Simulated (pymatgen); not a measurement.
# Ni₂Ge: X-ray and neutron lines compared

Ni₂Ge (space group P6₃/mmc, No. 194); a = 3.980 Å and c = 5.024 Å (computed by DFT). The two patterns below are simulations from the same structure, for X-rays of 0.4138 Å and neutrons of 2.41 Å (without magnetic scattering). The axis Q = 4π sin θ/λ doesn’t depend on the wavelength, so lines of the same planes stand at the same place.

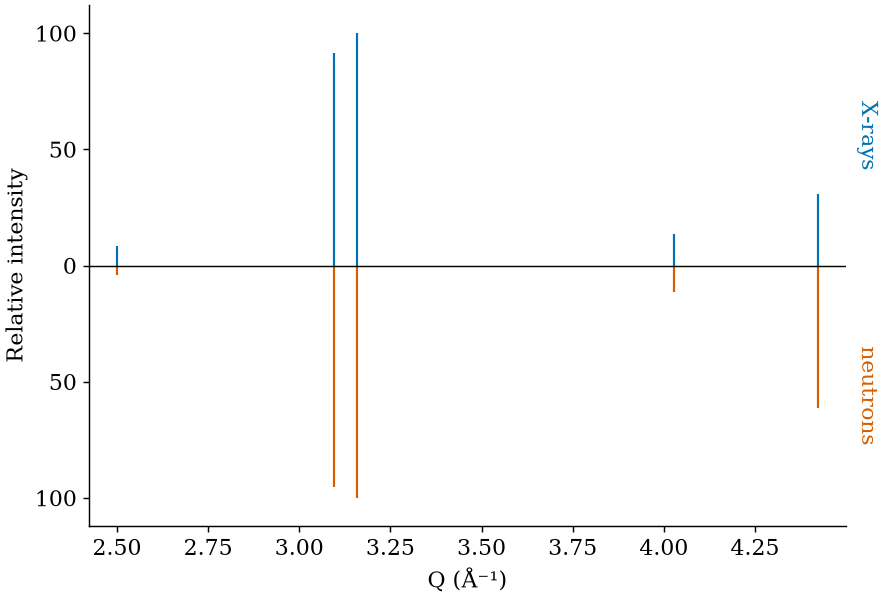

(110), at d = 1.990 Å, is the strongest line with both in the range shown. (202) goes from 31 % with X-rays to 61 % with neutrons. X-rays scatter from electrons, so Ge with 32 of them outweighs Ni with 28, and the atoms' scattering falls off towards high Q. Neutrons scatter from nuclei, without such a fall-off, and with scattering lengths that have nothing to do with the number of electrons: 8.2 fm for Ge and 10.3 fm for Ni. The X-ray pattern was computed with the atoms at rest, the neutron pattern with a B factor of 1.2 Å². Both patterns are scaled to their strongest line in the range shown; lines under about 2 % are missing. The run says nothing on whether this crystal structure is the stable one.

Run times and hardware (pymatgen, Ni2Ge), all on 1 thread of Arm Neoverse V1, shared host:

| run | wall time |
| --- | --- |
| X-ray powder pattern | 1.6 s |
| neutron powder pattern | 1.5 s |
